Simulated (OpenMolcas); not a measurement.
# Run report: Ti²⁺, multiconfigurational calculation

Ti²⁺, among 6 point charges of −2.2 e at 1.84 Å, octahedron (Oh), whose field is part of the energies. Computed at this level: state-averaged CASSCF, active space 2 electrons in the shell 3d, basis ANO-RCC-VDZP, DKH2 scalar Hamiltonian, spin-orbit coupling by RASSI with atomic mean-field integrals (OpenMolcas).

## Input
```
&GATEWAY
Coord
1

Ti 0.0 0.0 0.0
Basis=ANO-RCC-VDZP
Group=XYZ
NoMove
AngMom=0.0 0.0 0.0
AMFI
XField
3 Angstrom 0
1.840000 0.000000 0.000000 -2.200000
0.000000 1.840000 0.000000 -2.200000
0.000000 0.000000 1.840000 -2.200000
&SEWARD
&RASSCF
FileOrb=start.orb
Symmetry=1
Spin=3
nActEl=2 0 0
Inactive=3 6
Ras2=5 0
CIRoot=10 10 1
SDav=10
CIMx=300
Iter=120 100
PrWF=0.3
OrbListing=Nothing
MaxOrb=0
SupSym
1
10 4 5 6 7 8 11 12 13 14 15
0
>>> COPY $Project.JobIph JOB001
&RASSCF
FileOrb=start.orb
Symmetry=1
Spin=1
nActEl=2 0 0
Inactive=3 6
Ras2=5 0
CIRoot=15 15 1
SDav=15
CIMx=300
Iter=120 100
PrWF=0.3
OrbListing=Nothing
MaxOrb=0
SupSym
1
10 4 5 6 7 8 11 12 13 14 15
0
>>> COPY $Project.JobIph JOB002
&RASSI
NrOfJobIphs=2 10 15
1 2 3 4 5 6 7 8 9 10
1 2 3 4 5 6 7 8 9 10 11 12 13 14 15
IphNames
JOB001
JOB002
EJob
SpinOrbit
DIPRint=1.0
SOCoupling=1000.0
Subsets=2
Property=9
'ANGMOM' 1 'ANGMOM' 2 'ANGMOM' 3 'MLTPL  1' 1 'MLTPL  1' 2 'MLTPL  1' 3
'AMFI' 1 'AMFI' 2 'AMFI' 3
SOProperty=3
'ANGMOM' 1 'ANGMOM' 2 'ANGMOM' 3
```

The file start.orb holds starting orbitals from an earlier step. A driver script formed the levels outside the program, from RASSI's spin-orbit matrix and the active-space energies, averaged over the components of each term or state.

Command:
```bash
OMP_NUM_THREADS=1 MOLCAS_MEM=1689 MOLCAS_PROJECT=a pymolcas a.inp > a.log  # once for each step of the input, in one work folder
```

## The program's output (extracts)
```
--- SEWARD ---
Basis set label: TI.ANO-RCC...5S4P2D1F.

      Electronic valence basis set:
      ------------------
      Associated Effective Charge  22.000000 au
      Associated Actual Charge     22.000000 au
      Nuclear Model: Point charge

      Shell  nPrim  nBasis  Cartesian Spherical Contaminant
         s      21       5        X
         p      15       4        X
         d      10       2                 X
         f       6       1                 X
                  Relativistic Douglas-Kroll-Hess integrals:
                    - DKH order of Hamiltonian: 2
                    - DKH order of Properties : 0
                  Atomic mean-field integrals
--- RASSCF ---
Wave function specifications:
      -----------------------------

      Number of closed shell electrons          18
      Number of electrons in active shells       2
      Max number of holes in RAS1 space          0
      Max nr of electrons in RAS3 space          0
      Number of inactive orbitals                9
      Number of active orbitals                  5
      Number of secondary orbitals              20
      Spin quantum number                      1.0
      State symmetry                             1
Orbital specifications:
      -----------------------

      Symmetry species                           1   2
                                                ag  au
      Frozen orbitals                            0   0
      Inactive orbitals                          3   6
      Active orbitals                            5   0
      RAS1 orbitals                              0   0
      RAS2 orbitals                              5   0
      RAS3 orbitals                              0   0
      Secondary orbitals                         7  13
      Deleted orbitals                           0   0
      Number of basis functions                 15  19
      Number of CSFs                            10
      Number of root(s) required                10
      Iter CI   SX   CI       RASSCF       Energy    max ROT     max BLB   max BLB  Level Ln srch  Step   QN
          iter iter root      energy       change     param      element    value   shift minimum  type update
 Nr of preliminary CI iterations:   1
        1   1    6    0  -859.66305572    0.00E+00  -1.17E-01*   4  10 2 -5.65E-02*  0.22   0.00    SX    NO
        2   1    6    0  -859.68939016   -2.63E-02*  4.72E-02    4  11 1 -1.02E-02*  0.17   0.00    SX    NO
        3   1    5    0  -859.69216389   -2.77E-03*  1.08E-02    4  10 2 -7.96E-03*  0.15   0.00    SX    NO
        4   1    5    0  -859.69240066   -2.37E-04*  4.97E-03    4   7 2  1.39E-03*  0.14   0.00    SX    NO
        5   1    5    0  -859.69242387   -2.32E-05*  1.63E-03    4  10 2 -1.28E-03*  0.14   1.34    QN   YES
        6   1    4    0  -859.69242671   -2.84E-06*  2.95E-04    6  12 2  3.43E-04*  0.14   0.88    QN   YES
        7   1    4    0  -859.69242682   -1.12E-07* -3.47E-05    5  11 2 -3.16E-05   0.14   0.96    QN   YES
        8   1    3    0  -859.69242682   -1.31E-09   4.54E-06    5   8 2  3.02E-06   0.14   1.06    QN   YES
      Convergence after  8 iterations
        9   1    3    0  -859.69242682   -2.64E-11   4.54E-06    5   8 2  1.99E-07   0.14   1.06    QN   YES
      Natural orbitals and occupation numbers for root  1
      sym 1:   0.020263   0.979737  -0.000000   0.979737   0.020263
      Natural orbitals and occupation numbers for root  2
      sym 1:   0.981567   0.981567   0.018433   0.018433   0.000000
      Natural orbitals and occupation numbers for root  3
      sym 1:   0.981581   0.018419  -0.000000   0.981581   0.018419
::    RASSCF root number  1 Total energy:   -859.77775823
::    RASSCF root number  2 Total energy:   -859.77775823
::    RASSCF root number  3 Total energy:   -859.77775823
::    RASSCF root number  4 Total energy:   -859.69191952
::    RASSCF root number  5 Total energy:   -859.69191952
::    RASSCF root number  6 Total energy:   -859.69191952
::    RASSCF root number  7 Total energy:   -859.64927633
::    RASSCF root number  8 Total energy:   -859.64927633
::    RASSCF root number  9 Total energy:   -859.64927633
::    RASSCF root number 10 Total energy:   -859.56740597
--- RASSCF ---
Wave function specifications:
      -----------------------------

      Number of closed shell electrons          18
      Number of electrons in active shells       2
      Max number of holes in RAS1 space          0
      Max nr of electrons in RAS3 space          0
      Number of inactive orbitals                9
      Number of active orbitals                  5
      Number of secondary orbitals              20
      Spin quantum number                      0.0
      State symmetry                             1
Orbital specifications:
      -----------------------

      Symmetry species                           1   2
                                                ag  au
      Frozen orbitals                            0   0
      Inactive orbitals                          3   6
      Active orbitals                            5   0
      RAS1 orbitals                              0   0
      RAS2 orbitals                              5   0
      RAS3 orbitals                              0   0
      Secondary orbitals                         7  13
      Deleted orbitals                           0   0
      Number of basis functions                 15  19
      Number of CSFs                            15
      Number of root(s) required                15
      Iter CI   SX   CI       RASSCF       Energy    max ROT     max BLB   max BLB  Level Ln srch  Step   QN
          iter iter root      energy       change     param      element    value   shift minimum  type update
 Nr of preliminary CI iterations:   1
        1   1    4    0  -859.64038040    0.00E+00   2.98E-02    8  15 1 -8.96E-03*  0.13   0.00    SX    NO
        2   1    6    0  -859.64112324   -7.43E-04*  5.50E-03    4  12 2 -1.08E-02*  0.12   0.00    SX    NO
        3   1    5    0  -859.64119139   -6.81E-05*  3.98E-03    4  12 2  2.54E-03*  0.12   0.00    SX    NO
        4   1    5    0  -859.64120228   -1.09E-05*  1.60E-03    4  12 2 -2.12E-03*  0.12   0.00    SX    NO
        5   1    5    0  -859.64120466   -2.38E-06*  6.32E-04    4  12 2  8.65E-04*  0.12   0.67    QN   YES
        6   1    4    0  -859.64120546   -7.94E-07*  4.04E-05    4   9 2  3.07E-05   0.12   1.02    QN   YES
        7   1    4    0  -859.64120546   -4.20E-09   1.14E-05    4  12 2 -1.08E-05   0.12   1.32    QN   YES
      Convergence after  7 iterations
        8   1    4    0  -859.64120546   -2.99E-10   1.14E-05    4   9 2  2.56E-07   0.12   1.32    QN   YES
      Natural orbitals and occupation numbers for root  1
      sym 1:   0.923966   1.051269   0.000000   0.019270   0.005496
      Natural orbitals and occupation numbers for root  2
      sym 1:   0.027732   0.870671   0.002491   1.099105   0.000002
      Natural orbitals and occupation numbers for root  3
      sym 1:   0.691477   0.090608   0.000672   1.217231   0.000011
::    RASSCF root number  1 Total energy:   -859.73787910
::    RASSCF root number  2 Total energy:   -859.73787910
::    RASSCF root number  3 Total energy:   -859.73787910
::    RASSCF root number  4 Total energy:   -859.73730867
::    RASSCF root number  5 Total energy:   -859.73730867
::    RASSCF root number  6 Total energy:   -859.68826833
::    RASSCF root number  7 Total energy:   -859.64016865
::    RASSCF root number  8 Total energy:   -859.64016865
::    RASSCF root number  9 Total energy:   -859.64016865
::    RASSCF root number 10 Total energy:   -859.62773690
::    RASSCF root number 11 Total energy:   -859.62773690
::    RASSCF root number 12 Total energy:   -859.62773690
::    RASSCF root number 13 Total energy:   -859.50331959
::    RASSCF root number 14 Total energy:   -859.50331959
::    RASSCF root number 15 Total energy:   -859.43120308
--- RASSI ---
SPIN-FREE ENERGIES:
  (Shifted by EMIN (a.u.) =       -859.7777582312)

 SF State       Relative EMIN(au)   Rel lowest level(eV)    D:o, cm**(-1)      L_eff

     1             0.0000000000        0.0000000000              0.0000         2.7
     2             0.0000000000        0.0000000000              0.0000         2.7
     3             0.0000000000        0.0000000000              0.0000         2.7
    11             0.0398791315        1.0851664516           8752.4577         3.0
    12             0.0398791315        1.0851664516           8752.4577         3.0
    13             0.0398791315        1.0851664516           8752.4577         3.0
    14             0.0404495578        1.1006885397           8877.6518         3.1
    15             0.0404495578        1.1006885397           8877.6518         3.1
     4             0.0858387126        2.3357903630          18839.4198         2.8
     5             0.0858387126        2.3357903630          18839.4198         2.8
     6             0.0858387126        2.3357903630          18839.4198         2.8
    16             0.0894899014        2.4351442711          19640.7631         2.8
     9             0.1284819056        3.4961707590          28198.5189         1.3
     7             0.1284819056        3.4961707590          28198.5189         1.3
     8             0.1284819056        3.4961707590          28198.5189         1.3
    17             0.1375895788        3.7440031717          30197.4221         3.1
    18             0.1375895788        3.7440031717          30197.4221         3.1
    19             0.1375895788        3.7440031717          30197.4221         3.1
    20             0.1500213325        4.0822884233          32925.8766         3.8
    21             0.1500213325        4.0822884233          32925.8766         3.8
    22             0.1500213325        4.0822884233          32925.8766         3.8
    10             0.2103522574        5.7239765226          46166.9841         2.8
    23             0.2744386366        7.4678557410          60232.3186         2.9
    24             0.2744386366        7.4678557410          60232.3186         2.9
    25             0.3465551553        9.4302461877          76060.0650         2.3
     Dipole printing threshold changed to   1.00000000E+00
Eigenvalues of complex Hamiltonian:
   -----------------------------------
  (Shifted by EMIN (a.u.) =       -859.7777582312)

 SO State       Relative EMIN(au)   Rel lowest level(eV)    D:o, cm**(-1)     J-value

     1            -0.0002394225        0.0000000000              0.0000         2.0
     2            -0.0002394225        0.0000000000              0.0000         2.1
     3            -0.0002358928        0.0000960492              0.7747         2.0
     4            -0.0002358928        0.0000960492              0.7747         2.1
     5            -0.0002358928        0.0000960492              0.7747         2.1
     6             0.0002271549        0.0126962177            102.4019         2.1
     7             0.0002271549        0.0126962177            102.4019         2.9
     8             0.0002271549        0.0126962177            102.4019         2.9
     9             0.0004576796        0.0189691150            152.9962         2.9
    10             0.0398718335        1.0914828799           8803.4031         2.4
    11             0.0398718335        1.0914828799           8803.4031         2.4
    12             0.0398718335        1.0914828799           8803.4031         2.4
    13             0.0404476570        1.1071518349           8929.7818         2.5
    14             0.0404476570        1.1071518349           8929.7818         2.4
    15             0.0856691904        2.3376924488          18854.7612         2.2
    16             0.0857593729        2.3401464392          18874.5539         2.3
    17             0.0857593729        2.3401464392          18874.5539         2.3
    18             0.0857593729        2.3401464392          18874.5539         2.4
    19             0.0859247029        2.3446452975          18910.8397         2.7
    20             0.0859247029        2.3446452975          18910.8397         2.7
    21             0.0859247029        2.3446452975          18910.8397         2.4
    22             0.0859274949        2.3447212723          18911.4524         2.4
    23             0.0859274949        2.3447212723          18911.4524         2.8
    24             0.0894834505        2.4414837522          19691.8945         2.2
    25             0.1281965413        3.4949206208          28188.4358         0.7
    26             0.1283366390        3.4987328715          28219.1837         1.1
    27             0.1283366390        3.4987328715          28219.1837         1.1
    28             0.1283366390        3.4987328716          28219.1837         1.1
    29             0.1286229250        3.5065231113          28282.0162         1.8
    30             0.1286229250        3.5065231113          28282.0162         1.8
    31             0.1286229250        3.5065231113          28282.0162         1.1
    32             0.1286309199        3.5067406628          28283.7709         2.0
    33             0.1286309199        3.5067406628          28283.7709         1.1
    34             0.1375951833        3.7506706978          30251.1993         2.4
    35             0.1375951833        3.7506706978          30251.1993         2.5
    36             0.1375951833        3.7506706978          30251.1993         2.4
    37             0.1500229761        4.0888481670          32978.7845         3.6
    38             0.1500229761        4.0888481670          32978.7845         1.6
    39             0.1500229761        4.0888481670          32978.7845         3.6
    40             0.2103586418        5.7306652703          46220.9325         2.4
    41             0.2103586418        5.7306652703          46220.9325         2.6
Weights of the five most important spin-orbit-free states for each spin-orbit state.

 SO State  Total energy (au)           Spin-free states, spin, and weights
 -------------------------------------------------------------------------------------------------------
    1        -0.000239       3 1.0  0.6329    2 1.0  0.2139    1 1.0  0.1531   14 0.0  0.0000    6 1.0  0.0000
    2        -0.000239       1 1.0  0.5135    2 1.0  0.4527    3 1.0  0.0337   15 0.0  0.0000    5 1.0  0.0000
    3        -0.000236       2 1.0  0.4992    3 1.0  0.4959    1 1.0  0.0047   12 0.0  0.0000    4 1.0  0.0000
    4        -0.000236       1 1.0  0.4964    2 1.0  0.3473    3 1.0  0.1562   13 0.0  0.0000    6 1.0  0.0000
    5        -0.000236       1 1.0  0.4988    3 1.0  0.3477    2 1.0  0.1534   11 0.0  0.0000    6 1.0  0.0000
    6         0.000227       3 1.0  0.4919    2 1.0  0.4887    1 1.0  0.0194    5 1.0  0.0000    4 1.0  0.0000
    7         0.000227       3 1.0  0.4991    1 1.0  0.4893    2 1.0  0.0116    5 1.0  0.0000    6 1.0  0.0000
    8         0.000227       2 1.0  0.4997    1 1.0  0.4913    3 1.0  0.0089    4 1.0  0.0000    6 1.0  0.0000
    9         0.000458       1 1.0  0.3333    3 1.0  0.3333    2 1.0  0.3333   16 0.0  0.0000    9 1.0  0.0000
   10         0.039872      13 0.0  0.9998    4 1.0  0.0001    6 1.0  0.0001    5 1.0  0.0000    2 1.0  0.0000
   11         0.039872      12 0.0  0.9998    4 1.0  0.0001    5 1.0  0.0000    6 1.0  0.0000    2 1.0  0.0000
   12         0.039872      11 0.0  0.9998    5 1.0  0.0001    6 1.0  0.0001    1 1.0  0.0000    3 1.0  0.0000
```

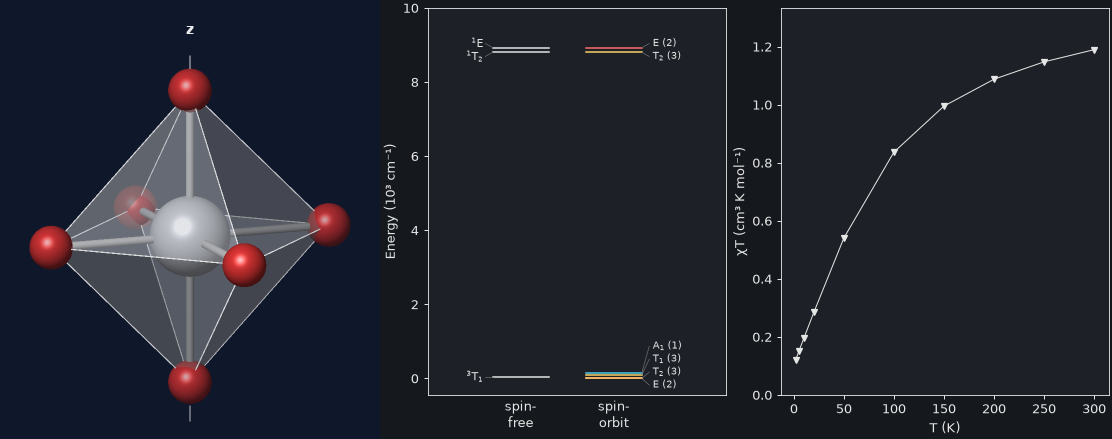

Figure 1. Ti²⁺ (3d²) among 6 point charges of −2.2 e at 1.84 Å, arranged as: octahedron (Oh), with its levels and susceptibility. Labels give the representation in O, Td, D4 or D3 as the site allows (double group for half-integer spin) where it could be assigned and, in brackets, the degeneracy; spin-free states, where drawn, share the zero of the spin-orbit levels. Powder susceptibility by Van Vleck's formula. The ground level is E, doubly degenerate, 100 % from states of spin multiplicity 3. Its principal g values are all close to zero. The next level lies at 0.77 cm⁻¹ (T₂). The lowest spin-free state is ³T₁. χT is 0.122 cm³ K mol⁻¹ at 2 K and 1.19 at 300 K, an effective moment of 3.09 μB.

## Results in brief

| quantity | value |
| --- | --- |
| outcome | converged |
| energy of the lowest spin-free term | −859.77776 hartree |
| energy of the lowest spin-orbit level | −859.77800 hartree |
| largest spread among components of a term | 0.0 cm⁻¹ |
| hardware | 1 thread of Arm Neoverse V2, 112 GiB of memory available, shared host |
| wall time | 4.3 s |

## Remarks

Without dynamic correlation the splittings between terms come out too large, often by 20 to 50 %. Limits: point charges lack covalency, field too small at true ligand charges.
